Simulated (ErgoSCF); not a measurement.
# CHCl2F (dichlorofluoromethane): HF/def2-SVPD

What is the energy change on altering one bond length of CHCl2F (dichlorofluoromethane) at HF/def2-SVPD? 

The calculation is run with ErgoSCF 3.8.

11 further runs of the same task are left out: 4 that didn't finish, 7 set aside as unsound or not needed.

**Measured values to compare with.**

From NIST CCCBDB, for the gas: dipole moment 1.29 D.

The results are compared with them further down.

## 1. The system as given

CHCl2F: 5 atoms, total charge 0, spin state singlet. SMILES: `FC(Cl)Cl`. Geometry: relaxed at PBE0-D4/def2-TZVP.

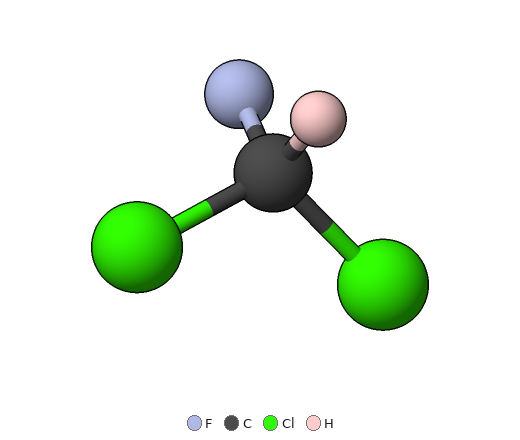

The structure, seen from a chosen angle (fluorine light blue, carbon dark grey, chlorine green, hydrogen pink).

## 2. A single-point energy at HF/def2-SVPD

Contents of input.ego:

```
set_nthreads("env")
molecule_inline Angstrom
F  -0.590600 0.132500 1.230400
C  0.006400 0.099400 0.030700
Cl 1.459900 -0.886800 0.126900
Cl -1.120400 -0.525200 -1.167100
H  0.294600 1.106400 -0.262500
EOF
scf.output_mulliken_pop = 1
charge = 0
scf.max_number_of_iterations = 120
tmpdir = "."
scf.use_diagonalization = 1
basis = "def2-SVPD"
run "HF"
```

The basis set def2-SVPD is read from a file made from the Basis Set Exchange's data (not shown).

Launch:

```sh
$ ergo input.ego
```

The program printed:

```text
[...]
INSC SCF_general constructor, number of basis functions: 105
[...]
INSC Energy   1 =       -442.67633293455
[...]
INDE E_LUMO =          0.09176699107
[...]
INSC Energy  19 =      -1056.48744643573  ( diff     -0.000000000002501 )
[...]
RESC CONVERGED after  19 iterations.
RESC FINAL ENERGY:      -1056.48744643573
[...]
INSC SCF: dipole_moment_x [atomic units] =       0.18965708
INSC SCF: dipole_moment_y [atomic units] =       0.47477362
INSC SCF: dipole_moment_z [atomic units] =      -0.24551305
[...]
```

Wall time 2.1 min (1 thread of Intel Xeon Platinum 8488C (Sapphire Rapids), shared host); peak memory 0.26 GiB.

## 3. The distorted shape at the same level

Contents of mol.xyz:

```xyz
5
CHCl2F
F     -0.889116     0.149051     1.830283
C      0.006400     0.099400     0.030700
Cl     1.459900    -0.886800     0.126900
Cl    -1.120400    -0.525200    -1.167100
H      0.294600     1.106400    -0.262500
```

Contents of input.ego:

```
set_nthreads("env")
molecule "mol.xyz"
basis = "def2-SVPD"
scf.max_number_of_iterations = 120
scf.use_diagonalization = 1
tmpdir = "."
scf.output_mulliken_pop = 1
run "HF"
```

The basis set def2-SVPD is read from a file made from the Basis Set Exchange's data (not shown).

Launch:

```sh
$ ergo < input.ego
```

The program printed:

```text
[...]
INSC SCF_general constructor, number of basis functions: 105
[...]
INSC Energy   1 =       -439.92896936071
[...]
INDE E_LUMO =          0.00241926702
[...]
INSC Energy  21 =      -1056.35858044613  ( diff     -0.000000000003411 )
[...]
RESC CONVERGED after  21 iterations.
RESC FINAL ENERGY:      -1056.35858044613
[...]
INSC SCF: dipole_moment_x [atomic units] =       0.81394154
INSC SCF: dipole_moment_y [atomic units] =       0.17066231
INSC SCF: dipole_moment_z [atomic units] =      -1.57534445
[...]
```

Run time: 2.1 min. Hardware: 1 thread of Intel Xeon Platinum 8488C (Sapphire Rapids), shared host; peak memory 0.26 GiB.

## 4. Outcome

Level: HF/def2-SVPD.

| quantity | value |
| --- | --- |
| first shape: total energy | -1056.48745 Eh |
| first shape: dipole moment | 1.44 D |
| distorted shape: total energy | -1056.35858 Eh |
| distorted shape: dipole moment | 4.53 D |
| energy change with the F1–C2 bond stretched from 1.340 to 2.011 Å | 3.507 eV |

**Reading.** One bond (distorted shape) is far stretched, which a spin-restricted single reference describes badly; a broken-symmetry solution may lie lower. With the F1–C2 bond stretched from 1.340 to 2.011 Å the energy rises by 3.51 eV (338 kJ/mol). The first shape isn't relaxed at this level, so the change isn't measured from a minimum. A restricted reference can't describe the breaking bond well at this length. Mulliken charges (first shape) run from -0.53 on F1 to +1.15 on C2; in a basis this large or diffuse they mean little. The measured dipole moment is 1.29 D (NIST CCCBDB); the computed value is 0.15 D (12 %) too high.
